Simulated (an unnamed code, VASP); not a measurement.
# Cross-check of MnSe between VASP and the unnamed code

Aim: how closely do two programs agree when they are given the same cell, functional and k mesh? The cell comes out of the VASP series on this material, whose earlier steps may have relaxed, scaled or displaced it; both programs get it as it stands.

Calculated with the unnamed code; plane waves, with VASP 6.6.1 beside it; relaxation of cell and atoms at PBE and relaxation of cell and atoms at PBEsol, DFT+U.

## 1. The structure

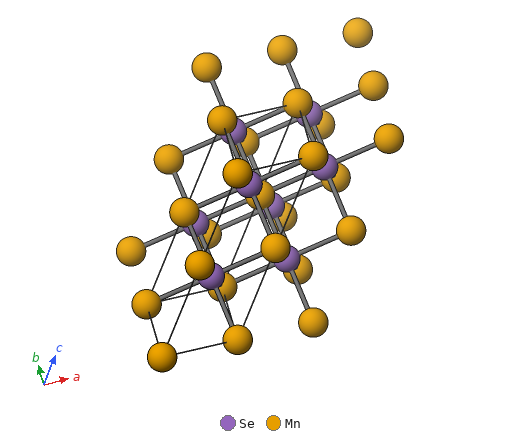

Start, viewed from a free direction; selenium purple, manganese orange. 2×2×1 cells are drawn. Bonds to atoms that aren't drawn are left out. Some periodic images of atoms are drawn too.

## 2. The unnamed code: relaxation of cell and atoms, PBE

The unnamed code runs on its default PAW (the set named soft_2) files.

The relaxed volume is the usual yardstick between codes: its relative difference is about their pressure difference at one cell divided by the bulk modulus.

Input file input.yaml:

```yaml
crystal:
  lattice:
    - [0.0, 2.7004465793, 2.7004465793]
    - [2.7004465793, 0.0, 2.7004465793]
    - [5.3924705617, 5.3924705617, 0.0084225969]
  atoms:
    - { symbol: Se, position: [0.5, 0.5, 0.25] }
    - { symbol: Se, position: [0.5, 0.5, 0.75] }
    - { symbol: Mn, position: [0.0, 0.0, 0.0], spin: 4.0 }
    - { symbol: Mn, position: [0.0, 0.0, 0.5], spin: -4.0 }
hamiltonian:
  xc: pbe
  pseudopotentials: { kind: paw }
magnetization:
  spin_polarized: true
kpoints:
  mp_grid: { grid: [8, 8, 8] }
scf:
  occupations: { method: gaussian, width: 0.03 }
relax:
  f_tol: 0.01
  max_steps: 60
  cell: { stress_tol: 0.05 }
output:
  forces: true
  stress: true
```

Launch:

```sh
> dft run input.yaml --threads 4 --pin off --max-ram 9216MiB --backend cpu --events-out ev --progress --plain --runs-dir out
```

Numbers of over 12 decimals in the logs are rounded to 6 here.

Output:

```text
Engine: dft, aarch64-unknown-linux-gnu
Pseudopotentials: kind: paw
Pseudopotential: Se, paw, valence charge 16, recommended cutoff 420 eV (normal), Se.paw
Pseudopotential: Mn, paw, valence charge 15, recommended cutoff 420 eV (normal), Mn.paw
Functional definition: PBE
  parameter kappa = 0.804
  parameter beta = 0.066725
  exchange = pbe_x(kappa = kappa, mu = beta*pi^2/3)
  correlation = pbe_c(beta = beta)
Crystal: 4 atoms, lattice volume = 78.587 Å³
Basis set: ecut = 420 eV, 1527 PW (Γ), exchange–correlation on 54×54×108 points (8 copies of the dense FFT grid, shifted against one another)
Bands: 42, of which v1, the nominal top of the filled ones, is band 31 counted from 1 (30 counted from 0)
Symmetry: 12 space group operations
Space group: R-3m (ITA 166), of the structure as read, at distance tolerance 4.3e-5 Å
Magnetic group: BNS 166.102 (UNI 1332), of the structure as read, at distance tolerance 4.3e-5 Å
k-points: 65 of 512
Non-local potential: Se, projectors of the file, l = 0: 2, l = 1: 2, l = 2: 3, l = 3: 1
Non-local potential: Mn, projectors of the file, l = 0: 3, l = 1: 2, l = 2: 3, l = 3: 1
PAW form: soft (Blöchl's): semilocal exchange-correlation on the pseudo side does not see the compensation charge
PAW one-centre angular grid: Se, 590 points (default); XC on 64 Gauss nodes
PAW one-centre angular grid: Mn, 590 points (default); XC on 64 Gauss nodes
Initial density: superposition of atomic densities (chi_scale 0.1, normalization cell, long waves kept (reshape's long-wave potential 0.00 eV rms))
Starting moments: Σ|m| = 8 μB on 2 of 4 sites
Starting magnetic order: antiferromagnet; a translation exchanges its spin sublattices: spin-degenerate at every k-point
Initial wavefunctions: pseudopotential atomic-orbital guess
Functional: x = pbe(κ = 0.804, μ = 0.219515), c = pbe(β = 0.066725)
SCF iter   1: F=—  HF=-18738.511572 eV  |F-HF|=—  |Δ(HF+E_count)|=         —  Δρ=8.15e-2 (↑8.15e-2 ↓8.15e-2)  dr2=1.93e1  dr2_m=5.47e-1  M=0.000 μB ∫|m|=8.044 μB  β_m=0.30  ethr=3.10e-3  ⟨swp⟩=4.8  Hψ=9329  notcnv=0  defer=3
Mixer restart at iter 1: flushing history
preconditioner: auto → Kerker (q_TF=auto, 2.623 Å⁻¹)  [metal: Δε(μ)=0.006 eV  Ē_g=8.118 eV  σ=0.030 eV  W_gap=0.11  n_scr=28 (ndim 8)  ℏωp=21.4 eV  f_vac=0.000  D(μ)=3.60/eV (n_scr^D=28)]
spin=Collinear: Kerker preconditioning applied to the charge; magnetization (m = ρ↑ − ρ↓) channel mixes plain (no charge-response kernel on spin).
SCF iter   2: F=—  HF=-18737.736975 eV  |F-HF|=—  |Δ(HF+E_count)|=   7.75e-1  Δρ=3.76e-2 (↑3.76e-2 ↓3.76e-2)  dr2=4.51e0  dr2_m=2.51e-1  M=0.000 μB ∫|m|=8.324 μB  β_m=0.41  ethr=3.10e-3  ⟨swp⟩=3.0  Hψ=5932  notcnv=0  defer=306
SCF iter   3: F=—  HF=-18737.454787 eV  |F-HF|=—  |Δ(HF+E_count)|=   2.82e-1  Δρ=1.43e-2 (↑1.43e-2 ↓1.43e-2)  dr2=5.68e-1  dr2_m=5.24e-2  M=0.000 μB ∫|m|=8.529 μB  β_m=0.60  ethr=3.10e-3  ⟨swp⟩=2.8  Hψ=4176  notcnv=0  defer=295
SCF iter   4: F=—  HF=-18737.289491 eV  |F-HF|=—  |Δ(HF+E_count)|=   1.65e-1  Δρ=6.91e-3 (↑6.91e-3 ↓6.91e-3)  dr2=6.98e-2  dr2_m=6.62e-3  M=0.000 μB ∫|m|=8.753 μB  β_m=0.80  ethr=9.16e-4  ⟨swp⟩=3.1  Hψ=4545  notcnv=0  defer=292
SCF iter   5: F=—  HF=-18737.356016 eV  |F-HF|=—  |Δ(HF+E_count)|=         —  Δρ=2.82e-3 (↑2.82e-3 ↓2.82e-3)  dr2=8.75e-3  dr2_m=4.34e-3  M=0.000 μB ∫|m|=8.851 μB  β_m=0.80  ethr=1.13e-4  ⟨swp⟩=3.1  Hψ=4341  notcnv=0  defer=290
Mixer restart at iter 5: flushing history
SCF iter   6: F=—  HF=-18737.355848 eV  |F-HF|=—  |Δ(HF+E_count)|=   1.68e-4  Δρ=1.14e-3 (↑1.14e-3 ↓1.14e-3)  dr2=9.56e-4  dr2_m=6.10e-4  M=0.000 μB ∫|m|=8.853 μB  β_m=0.90  ethr=1.41e-5  ⟨swp⟩=2.2  Hψ=4163  notcnv=0  defer=300
SCF iter   7: F=—  HF=-18737.355983 eV  |F-HF|=—  |Δ(HF+E_count)|=   1.36e-4  Δρ=6.06e-4 (↑6.06e-4 ↓6.06e-4)  dr2=8.49e-4  dr2_m=4.18e-5  M=0.000 μB ∫|m|=8.852 μB  β_m=0.74  ethr=1.54e-6  ⟨swp⟩=2.0  Hψ=5226  notcnv=0  defer=300
SCF iter   8: F=—  HF=-18737.355582 eV  |F-HF|=—  |Δ(HF+E_count)|=   4.02e-4  Δρ=1.74e-4 (↑1.74e-4 ↓1.74e-4)  dr2=6.87e-5  dr2_m=3.27e-6  M=0.000 μB ∫|m|=8.850 μB  β_m=0.87  ethr=1.37e-6  ⟨swp⟩=2.0  Hψ=5007  notcnv=0  defer=300
SCF iter   9: F=—  HF=-18737.355637 eV  |F-HF|=—  |Δ(HF+E_count)|=   5.53e-5  Δρ=6.77e-5 (↑6.77e-5 ↓6.77e-5)  dr2=8.46e-6  dr2_m=5.06e-7  M=0.000 μB ∫|m|=8.849 μB  β_m=0.78  ethr=1.11e-7  ⟨swp⟩=2.9  Hψ=4693  notcnv=0  defer=300
SCF iter  10: F=—  HF=-18737.355636 eV  |F-HF|=—  |Δ(HF+E_count)|=   5.12e-7  Δρ=3.39e-5 (↑3.39e-5 ↓3.39e-5)  dr2=2.85e-6  dr2_m=1.14e-7  M=0.000 μB ∫|m|=8.849 μB  β_m=0.89  ethr=1.36e-8  ⟨swp⟩=2.0  Hψ=4420  notcnv=0  defer=300
SCF iter  11: F=—  HF=-18737.355639 eV  |F-HF|=—  |Δ(HF+E_count)|=   2.41e-6  Δρ=9.21e-6 (↑9.21e-6 ↓9.21e-6)  dr2=1.57e-7  dr2_m=8.34e-9  M=0.000 μB ∫|m|=8.849 μB  β_m=0.94  ethr=4.60e-9  ⟨swp⟩=2.0  Hψ=3575  notcnv=0  defer=300
SCF iter  12: F=-18737.355639 eV  HF=-18737.355639 eV  |F-HF|=8.60e-9  |Δ(HF+E_count)|=   5.64e-8  Δρ=2.25e-6 (↑2.25e-6 ↓2.25e-6)  dr2=1.66e-8  dr2_m=1.39e-10  M=0.000 μB ∫|m|=8.849 μB  ethr=1.61e-10  ⟨swp⟩=2.1  Hψ=9559  notcnv=0
SCF 1 converged in 12 iterations: F = -18737.355639 eV  dr2 = 1.66e-8
  greatest PAW one-centre occupation: 1.003 electrons in one spin orbital (limit 2), on the Mn atom at site 3 (counted from 0), in its partial waves of l = 1
relax step   1: F+E_penalty+E_count = -18737.35563888 eV  Δ(F+E_penalty+E_count) = +0.000e0 eV  max|allowed force component| = 1.010e-28 eV/Å  Δτ_max = 0.0000 Å  P = +0.052 GPa  Ω = 78.587 Å³  (12 SCF iters, dr2 threshold 1.00e-7 eV, accepted)
[...]
relax step   2: F+E_penalty+E_count = -18737.35567889 eV  Δ(F+E_penalty+E_count) = -4.002e-5 eV  max|allowed force component| = 2.526e-29 eV/Å  Δτ_max = 0.0000 Å  P = -0.010 GPa  Ω = 78.658 Å³  energy of the carried Pulay correction = -1.747e-5 eV  (5 SCF iters, dr2 threshold 2.36e-8 eV, accepted)
[...]
relax step   3: F+E_penalty+E_count = -18737.35570545 eV  Δ(F+E_penalty+E_count) = -2.655e-5 eV  max|allowed force component| = 1.262e-29 eV/Å  Δτ_max = 0.0000 Å  P = -0.010 GPa  Ω = 78.658 Å³  stress off target by 1.97e-2 GPa  SCF on the basis re-selected at this cell (its energy is not comparable with the rows above)  (5 SCF iters)
basis re-selected at this cell: Δ(F+E_penalty+E_count) = -2.655e-5 eV, ΔP = -0.000 GPa vs the last step (what re-selecting the basis moved, of the pressure what is left beyond the Pulay correction that the steps carried, after the strain that the cell walked since its last selection, with what the two solves' SCF thresholds leave and, on support functions, any second-order correction that the steps lacked; it is no m [...]
SCF converged after 5 iterations
Magnetization: 0.0000 μB (31.0000 up, 31.0000 down)
Absolute magnetization: 8.8584 μB (∫|ρ↑−ρ↓|, with the PAW one-centre terms)
Spin contamination: 4.6539 ħ² per cell (⟨S²⟩ above its minimum at these occupations)
Per-site moments (μB) at R_I (Å): [(-1.2217276120014203e-15, 1.113408), (1.2766541644084829e-15, 1.113408), (4.164603, 1.113408), (-4.164603, 1.113408)]
Free energy (F): -18737.355705 eV
Harris-Foulkes:  -18737.355705 eV  (|F-HF|=3.64e-12)
Internal energy: -18737.355705 eV  (E = F + TS)
E sigma→0 (E₀):  -18737.355705 eV
Fermi energy:    11.542472 eV
--- Per-component energies (eV) ---
  E_band       = -1271.857985
  E_kinetic    = 838.202777
  E_local      = -8725.747234  (includes V_loc(G=0)·N_el)
  E_nonlocal   = -685.729635
  E_hartree    = 3982.462455
  E_xc         = -430.762529
  E_vxc        = -480.641513  (∫ρ·V_xc dr)
  E_paw        = -6437.961893  (= ΣΔE_a)
  E_vpaw       = -182.866067  (= ΣTr[D̂ρ^β])
  E_aug_tail   = -0.001117  (compensation charges beyond the density's cutoff)
  E_ewald      = -7277.818530
  E_smearing   = -0.000000  (= −TS)
  E_closure    = 0.000000  (closes the sum)
  Σ components = -18737.355705   (vs F -18737.355705, Δ=0.00e0)
--- Forces (eV/Å), atoms counted from 1 ---
  atom   1  Se    -0.00000000    -0.00000000     0.00000000
  atom   2  Se     0.00000000     0.00000000    -0.00000000
  atom   3  Mn     0.00000000     0.00000000     0.00000000
  atom   4  Mn     0.00000000     0.00000000     0.00000000
  max |Σ_I F_I| component: 5.10e-29 eV/Å
--- Stress (GPa, compression-positive) ---
       -0.010013       0.009662      -0.009662
        0.009662      -0.010013      -0.009662
       -0.009662      -0.009662      -0.010013
  P = ⅓ Tr σ = -0.0100 GPa (-0.100 kbar)
--- Relaxed structure (2 steps of the walk, 2 accepted, 1 SCFs on fresh bases) ---
  F+E_penalty+E_count = -18737.35570545 eV   max|allowed force component| = 1.262e-29 eV/Å   (the final SCF, on the basis selected at the relaxed cell)
  cell:  # Å, volume = 78.6582 Å³
    - [4.336808689942018e-19, 2.703716, 2.703716]
    - [2.703716, 1.3010426069826053e-18, 2.703716]
    - [5.389222, 5.389222, 0.018209]
  atoms:
    - { symbol: Se, position: [0.500000, 0.500000, 0.250000] }
    - { symbol: Se, position: [0.500000, 0.500000, 0.75] }
    - { symbol: Mn, position: [0, 0, 0] }
    - { symbol: Mn, position: [0, 0, 0.5] }
```

The job ended after 12 s (4 threads of Arm Neoverse V1, shared host; peak memory 0.64 GiB; 46 s of CPU time).

(Continued in part 2 of 2.)

[Lines on the potential files, build, host, timing and source positions are cut from VASP's logs without a mark.]

[Logs are printed without paths, hosts, clocks, repeated set-up lines and the standing remarks that a program may print on its own settings, such as how far it seeks lower states.]

[Hosts, paths, dates, database ids (printed as entryN), source tags and the programs' standing remarks are cut or masked in the printed files.]
